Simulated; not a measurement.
ZnO

Input

```
crystal:
  lattice:
    - [3.2797238684, 0.0, 0.0]
    - [-1.6398619342, 2.8403241874, 0.0]
    - [0.0, 0.0, 5.2937796598]
  atoms:
    - { symbol: Zn, position: [0.3333333333, 0.6666666667, 0.0018218637] }
    - { symbol: Zn, position: [0.6666666667, 0.3333333333, 0.5011413261] }
    - { symbol: O, position: [0.3333333333, 0.6666666667, 0.3743846738] }
    - { symbol: O, position: [0.6666666667, 0.3333333333, 0.8868521364] }
basis:
  ecutwfc: 520.0
kpoints:
  mp_grid: { grid: [9, 9, 6] }
hamiltonian:
  xc: pbe
  pseudopotentials: { kind: paw, paw: { folder: soft_1 } }
scf:
  occupations: { method: gaussian, width: 0.05 }
output:
  forces: true
  stress: true
  eigenvalues: true
  write_density: true
  write_potential: true
  elf: true
  volumetric_format: npy
```

Launched as:

```sh
dft run input.yaml --threads 1 --pin off --max-ram 2048MiB --backend cpu --events-out ev --progress --plain --runs-dir out
```

Below, planes, directions and counts refer to the conventional cell (a = 3.28 Å, b = 3.28 Å, c = 5.29 Å, α = 90.00°, β = 90.00°, γ = 120.00°).

Space group P3m1; not relaxed (largest force 0.5 eV/Å); PAW files of the earlier set (soft_1).

All numbers below come from DFT PBE, scalar-relativistic, plane waves, PAW.

In a PAW calculation such maps are meaningful between the atoms, not at the nuclei.

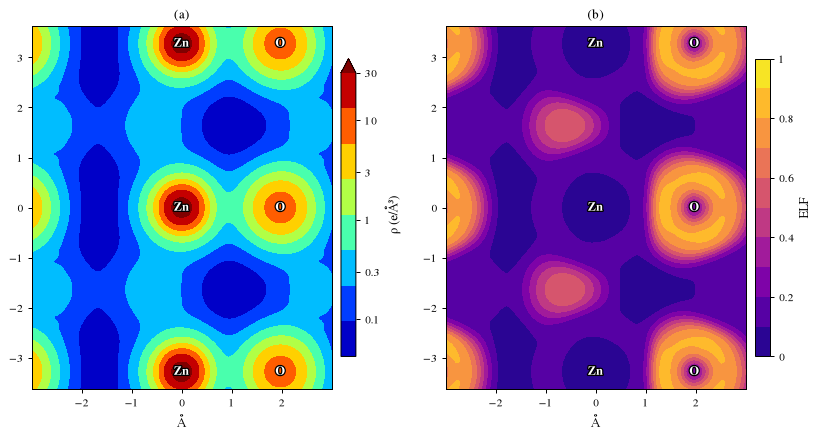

Figure 1. (a) valence electron density; (b) electron localisation function on the (11̄0) plane of the conventional cell.

> What does the map show?

The section cuts through Zn and O sites.
Atoms just off the plane (Zn, 0.9 Å away and O, 0.9 Å away) can leave unmarked features too.
Zn–O (1.97 Å): the density is about 0.62 e/Å³ at the midpoint; the ELF peaks at about 0.85 in the valence shell of O, 0.6 Å from its nucleus, and is about 0.25 at the midpoint: no shared electron pair shows on this line.
Between the atoms the lowest density in this plane is 0.04 e/Å³.

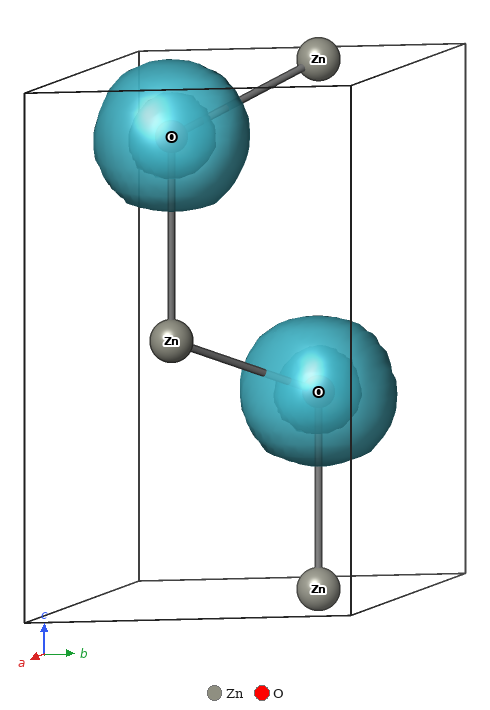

Figure 2. Isosurface of the electron localisation function at 0.75 (cyan), seen slightly off an axis. Core shells and regions of very low density are left out. Sticks mark near contacts.

> Where are the electrons localised?

At this value the surface marks out two regions wrapped around O (the valence shell of each), counted in one cell of 4 atoms. Any copies at cell faces, edges or corners count once. Profiles from the grid: Zn–O (2.04 Å): the ELF peaks at about 0.85 in the valence shell of O, 0.6 Å from its nucleus, and is about 0.20 at the midpoint (no shared electron pair shows on this line).

> Does the calculation give a band gap?

It is gapped, with a Kohn–Sham gap of 0.73 eV on the k-point mesh, an upper bound to the gap of this method.

The PBE single point behind this (4 atoms in its input) took 27 s on one thread of Arm Neoverse N1, with a peak memory of 0.37 GiB. The host was shared, and the program was a development build.
